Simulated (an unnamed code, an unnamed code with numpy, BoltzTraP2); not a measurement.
**MnI2: gap and masses at several levels of theory**

Which level of theory is worth its cost for the band edges of MnI2?

Calculated with the unnamed code; DFT PBEsol, scalar-relativistic, plane waves, PAW, in the first sound run; inputs show where later runs differ.

The database entry behind the starting cell has ideal inner coordinates that were not refined, so it need not match the best structure at ambient conditions.

### 1. The starting structure

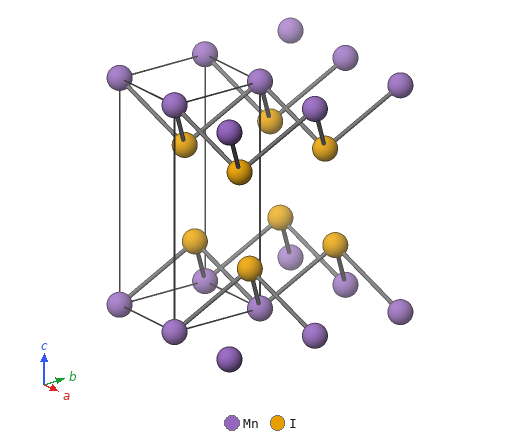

Start, viewed slightly off an axis; manganese purple, iodine orange. 2×2×1 cells are drawn. Bonds to atoms that aren't drawn are left out. Some periodic images of atoms are drawn too.

### 2. The cell as tabulated

The cell keeps its given size, so that the results do not carry the functional's error in volume. The ions relax in it.

input.yaml reads:

```yaml
crystal:
  lattice:
    - [4.16, 0.0, 0.0]
    - [-2.08, 3.602666, 0.0]
    - [0.0, 0.0, 6.82]
  atoms:
    - { symbol: Mn, position: [0.0, 0.0, 0.0], spin: 4.93 }
    - { symbol: I, position: [0.333333, 0.666667, 0.25] }
    - { symbol: I, position: [0.666667, 0.333333, 0.75] }
kpoints:
  mp_grid: { grid: [9, 9, 4] }
hamiltonian:
  xc: pbesol
scf:
  occupations: { method: gaussian, width: 0.02 }
output:
  forces: true
  stress: true
  eigenvalues: true
  populations: true
  write_density: true
  write_potential: true
  elf: true
  volumetric_format: npy
magnetization:
  spin_polarized: true
relax:
  adjacent_minimum: "off"
  f_tol: 0.001
  max_steps: 60
```

Started as:

```sh
dft run input.yaml --threads 2 --pin off --max-ram 5120MiB --backend cpu --events-out ev --progress --plain --runs-dir out
```

Numbers of over 12 decimals in the logs are rounded to 6 here.

Output:

```text
[...]
atoms:
    - { symbol: Mn, position: [0, 0, 0.0] }
    - { symbol: I, position: [0.333333, 0.666667, 0.234277] }
    - { symbol: I, position: [0.666667, 0.333333, 0.765723] }
--- Löwdin populations: 3 sites ---
  site symbol       q [e]    m [muB]
     0     Mn     14.0394     4.5943
     1      I     17.3797     0.1819
     2      I     17.3797     0.1819
  spilling = 0.004105 (of n_electrons = 49.000000)
[key lines of the parts left out:]
SCF converged after 6 iterations
Magnetization: 5.0000 μB (27.0000 up, 22.0000 down)
Free energy (F): -18734.334703 eV
Fermi energy:    7.018278 eV
P = ⅓ Tr σ = -0.8940 GPa (-8.940 kbar)
```

Run time: 13 s. Hardware: 2 threads of AMD EPYC 9R45, shared host; peak memory 0.62 GiB; 25 s of CPU time.

Relaxation path:

```csv
step,energy less that of the first step (eV),largest force component (eV/Å)
1,0.0000,0.5328
2,-0.0313,0.3937
3,-0.0579,0.0534
4,-0.0584,0.0038
5,-0.0585,0.0004
```

The run keeps the 12 symmetry operations that it works with, so distortions that break them were not tested.

The atoms that moved most (Å):

```csv
atom,dx,dy,dz,length
I2,0.000,0.000,-0.107,0.107
I3,0.000,0.000,0.107,0.107
```

Final coordinates:

```xyz
3
Lattice="4.1600 0.0000 0.0000 -2.0800 3.6027 0.0000 0.0000 0.0000 6.8200" Properties=species:S:1:pos:R:3 pbc="T T T"
Mn    0.0000    0.0000    0.0000
I     0.0000    2.4018    1.5978
I     2.0800    1.2009    5.2222
```

Numbers from this step:

```yaml
free_energy: -18734.3347 eV
magnetization: 5.000 μB
absolute_magnetization: 5.000 μB
site_moments: 4.432, 0.1045, 0.1045 μB
pressure: -0.8940 GPa
energy_per_atom: -6244.7782 eV
volume_per_atom: 34.07 Å³
gap_by_spin: 2.657, 1.805 eV
vbm_k: 0, 0, -0.5
cbm_k: 0, 0.4444, 0
gap_on_the_ground_state_mesh: 1.046 eV
direct_gap_on_the_ground_state_mesh: 1.159 eV
```

The relaxation ends 19 meV an atom lower, with a largest force component of 3.8e-4 eV/Å.

### 3. Curvature at the band edges

The curvature is taken from levels at small steps around each extremum, in 13 directions and at two step lengths.

input.yaml reads:

```yaml
crystal:
  lattice:
    - [4.1600001849, 0.0, 0.0]
    - [-2.0800000925, 3.6026658399, 0.0]
    - [0.0, 0.0, 6.82]
  atoms:
    - { symbol: Mn, position: [0.0, 0.0, 0.0], spin: 4.88 }
    - { symbol: I, position: [0.3333333333, 0.6666666667, 0.2342770338], spin: 0.11 }
    - { symbol: I, position: [0.6666666667, 0.3333333333, 0.7657229662], spin: 0.11 }
kpoints:
  mp_grid: { grid: [9, 9, 4] }
hamiltonian:
  xc: pbesol
scf:
  occupations: { method: gaussian, width: 0.01 }
  n_extra_bands: 9
output:
  eigenvalues: true
  populations: true
  eigenstates:
    kpoints:
      - [0.0, -0.5, 0.0]
      - [0.005296677, -0.502648338, 0.0]
      - [0.0, -0.495412943, 0.0]
      - [0.0, -0.5, 0.008683494]
      - [0.003745316, -0.498629119, 0.0]
      - [0.003745316, -0.505116197, 0.0]
      - [0.003745316, -0.501872658, 0.006140157]
      - [0.003745316, -0.501872658, -0.006140157]
      [... 257 more points cut here ...]
magnetization:
  spin_polarized: true
checkpoint:
  read: start.run
  write: ck
  compress: false
  write_wavefunctions: false
  write_every: 100000
```

Output:

```text
[...]
k-point 2 ↑: bands = [... 21 lower, 4.2098, 4.3087, 5.3178, 5.3178, 6.4957, 6.4957, 10.2932, 10.3361, ... 5 higher]
  k-point 42 ↓: bands = [... 21 lower, 4.7147, 7.9912, 8.1700, 8.1700, 8.8447, 8.8447, 11.6361, 12.0593, ... 5 higher]
--- Löwdin populations: 3 sites ---
  site symbol       q [e]    m [muB]
     0     Mn     14.0394     4.5943
     1      I     17.3797     0.1819
     2      I     17.3797     0.1819
  spilling = 0.004105 (of n_electrons = 49.000000)
[key lines of the parts left out:]
SCF converged after 3 iterations
Magnetization: 5.0000 μB (27.0000 up, 22.0000 down)
Free energy (F): -18734.334710 eV
Fermi energy:    7.018428 eV
```

Run time: 9.5 s. Hardware: 2 threads; peak memory 1 GiB; 19 s of CPU time.

Numbers from this step:

* gap: 1.036 eV
* least direct gap at the extrema: 1.149 eV

Principal masses from central differences at 0.008 and 0.03 1/Å; none where several bands meet, where no mass tensor could be fitted or where the gap at the point is too small for a parabola. Band extrema:

```csv
band,point,k1,k2,k3,valleys in the zone,degeneracy,E - E_VBM (eV),direct gap there (eV),m1 (m_e),m2 (m_e),m3 (m_e),DOS mass of one valley (m_e),conductivity mass (m_e),non-parabolicity (1/eV)
conduction,M,0,-0.5,0,3,1,1.036,1.149,0.457,3.77,21.3,3.32,1.2,-
conduction,L,0,-0.5,-0.5,3,1,1.044,1.374,-,-,-,-,-,-
conduction,A,0,0,-0.5,1,2,1.296,1.296,-,-,-,-,-,-
valence,A,0,0,-0.5,1,2,0,1.296,-,-,-,-,-,-
valence,M,0,-0.5,0,3,1,-0.1124,1.149,-,-,-,-,-,-
```

The refined gap is 1.036 eV, 9 meV under the value on the ground-state mesh, which misses an extremum. Spin–orbit coupling is left out, and with these heavy atoms it can move the edges and change the masses.

### 4. Ground state, r2SCAN

The same cell under r2SCAN, with the cutoff that its files recommend.

This step: DFT r2SCAN, scalar-relativistic, plane waves, PAW (unnamed code).

input.yaml, the sections that differ from step 3:

```yaml
hamiltonian:
  xc: r2scan
scf:
  occupations: { method: gaussian, width: 0.01 }
output:
  forces: true
  stress: true
  eigenvalues: true
  populations: true
# crystal, kpoints, magnetization: as in step 3
# checkpoint: removed
```

Output:

```text
[...]
Crystal: 3 atoms, lattice volume = 102.212 Å³
Basis set: ecut = 500 eV, 2587 PW (Γ), exchange–correlation on 128×128×200 points (64 copies of the dense FFT grid, shifted against one another)
Bands: 33, of which v1, the nominal top of the filled ones, is band 25 counted from 1 (24 counted from 0)
Symmetry: 12 space group operations
[...]
k-point 42 ↓: bands = [... 21 lower, 4.5720, 8.8069, 8.9930, 8.9930, 9.5639, 9.5639, 12.2595, 12.6339, ... 4 higher]
--- Löwdin populations: 3 sites ---
  site symbol       q [e]    m [muB]
     0     Mn     13.9294     4.6870
     1      I     17.4426     0.1435
     2      I     17.4426     0.1435
  spilling = 0.003782 (of n_electrons = 49.000000)
[key lines of the parts left out:]
SCF converged after 15 iterations
Magnetization: 5.0000 μB (27.0000 up, 22.0000 down)
Free energy (F): -18962.511547 eV
Fermi energy:    7.197181 eV
P = ⅓ Tr σ = 1.1809 GPa (11.809 kbar)
```

The job ended after 9.3 s (2 threads; peak memory 0.85 GiB).

Numbers from this step:

| Item | Value |
| --- | --- |
| free energy | -18962.5115 eV |
| absolute magnetization | 5.006 μB |
| site moments | 4.548, 0.08541, 0.08541 μB |
| pressure | 1.181 GPa |
| energy per atom | -6320.8372 eV |
| gap by spin | 3.252, 2.673 eV |
| gap on the ground-state mesh | 2.083 eV |
| direct gap on the ground-state mesh | 2.195 eV |

At this level the gap is 2.08 eV on the k-mesh of the self-consistent run, which can miss the band edges. The cell carries a net spin moment of 5.00 μB and an absolute one of 5.01 μB.

### 5. Curvature at the band edges, r2SCAN

input.yaml reads:

```yaml
crystal:
  lattice:
    - [4.1600001849, 0.0, 0.0]
    - [-2.0800000925, 3.6026658399, 0.0]
    - [0.0, 0.0, 6.82]
  atoms:
    - { symbol: Mn, position: [0.0, 0.0, 0.0], spin: 5.0 }
    - { symbol: I, position: [0.3333333333, 0.6666666667, 0.2342770338] }
    - { symbol: I, position: [0.6666666667, 0.3333333333, 0.7657229662] }
kpoints:
  mp_grid: { grid: [9, 9, 4] }
hamiltonian:
  xc: r2scan
scf:
  occupations: { method: gaussian, width: 0.01 }
  n_extra_bands: 9
output:
  eigenvalues: true
  populations: true
  eigenstates:
    kpoints:
      - [0.0, -0.5, 0.0]
      - [0.005296677, -0.502648338, 0.0]
      - [0.0, -0.495412943, 0.0]
      - [0.0, -0.5, 0.008683494]
      - [0.003745316, -0.498629119, 0.0]
      - [0.003745316, -0.505116197, 0.0]
      - [0.003745316, -0.501872658, 0.006140157]
      - [0.003745316, -0.501872658, -0.006140157]
      [... 151 more points cut here ...]
magnetization:
  spin_polarized: true
checkpoint:
  read: start.run
  write: ck
  compress: false
  write_wavefunctions: false
  write_every: 100000
```

Output:

```text
[...]
k-point 2 ↑: bands = [... 21 lower, 3.7855, 4.0532, 5.1389, 5.1389, 6.1556, 6.1556, 10.7511, 10.8174, ... 5 higher]
  k-point 42 ↓: bands = [... 21 lower, 4.5720, 8.8069, 8.9930, 8.9930, 9.5638, 9.5638, 12.2595, 12.6339, ... 5 higher]
--- Löwdin populations: 3 sites ---
  site symbol       q [e]    m [muB]
     0     Mn     13.9294     4.6870
     1      I     17.4426     0.1435
     2      I     17.4426     0.1435
  spilling = 0.003782 (of n_electrons = 49.000000)
[key lines of the parts left out:]
SCF converged after 3 iterations
Magnetization: 5.0000 μB (27.0000 up, 22.0000 down)
Free energy (F): -18962.511547 eV
Fermi energy:    7.197169 eV
```

The job ended after 13 s (2 threads; peak memory 1 GiB).

This step gave:

```
gap                             : 2.071 eV
least direct gap at the extrema : 2.183 eV
```

Principal masses from central differences at 0.008 and 0.03 1/Å; none where several bands meet, where no mass tensor could be fitted or where the gap at the point is too small for a parabola. Band extrema:

```csv
band,point,k1,k2,k3,valleys in the zone,degeneracy,E - E_VBM (eV),direct gap there (eV),m1 (m_e),m2 (m_e),m3 (m_e),DOS mass of one valley (m_e),conductivity mass (m_e),non-parabolicity (1/eV)
conduction,M,0,-0.5,0,3,1,2.071,2.183,0.423,2.91,10.9,2.38,1.07,-
conduction,A,0,0,-0.5,1,2,2.41,2.41,-,-,-,-,-,-
valence,A,0,0,-0.5,1,2,0,2.41,-,-,-,-,-,-
```

The gap goes from 1.04 eV at the first level to 2.07 eV.

### 6. The levels side by side

This step: a comparison of the levels above (unnamed code with numpy post-processing).

Conductivity masses. Electrons: thermal values at 300 K, over all valleys and branches. Holes: thermal values at 300 K, over all valleys and branches. CPU times add up the ground-state, band and mass runs of each level on shared hosts; where the first level's ground state is a relaxation, they do not compare like with like.

```csv
level,gap (eV),VBM,CBM,electron conductivity mass (mₑ),hole conductivity mass (mₑ),CPU (s)
"PBEsol, PAW",1.036,A,M,1.52,1.06,68
"r2SCAN, PAW",2.071,A,M,1.32,1.07,83
```

### 7. Summary of results

| Quantity | Value |
| --- | --- |
| PBEsol, PAW | gap 1.04 eV, A to M, electron conductivity mass 1.52 mₑ |
| r2SCAN, PAW | gap 2.07 eV, A to M, electron conductivity mass 1.32 mₑ |

In words: The electron mass spans 1.3 to 1.5 mₑ. At the common cell the levels leave pressures from -0.9 to 1.2 GPa; each relaxed on its own would give another gap. Every level here is semilocal, and such functionals tend to give gaps that are too small, so their spread is no measure of the error. All levels share one cell, so the differences come from the level of theory, with the cutoffs and files that go with it.

[Launcher and loader lines and one remark on files are left out of these logs.]

[Logs are printed without paths, hosts, clocks, repeated set-up lines and the standing remarks that a program may print on its own settings, such as how far it seeks lower states.]

[Hosts, paths, dates, database ids (printed as entryN), source tags and the programs' standing remarks are cut or masked in the printed files.]
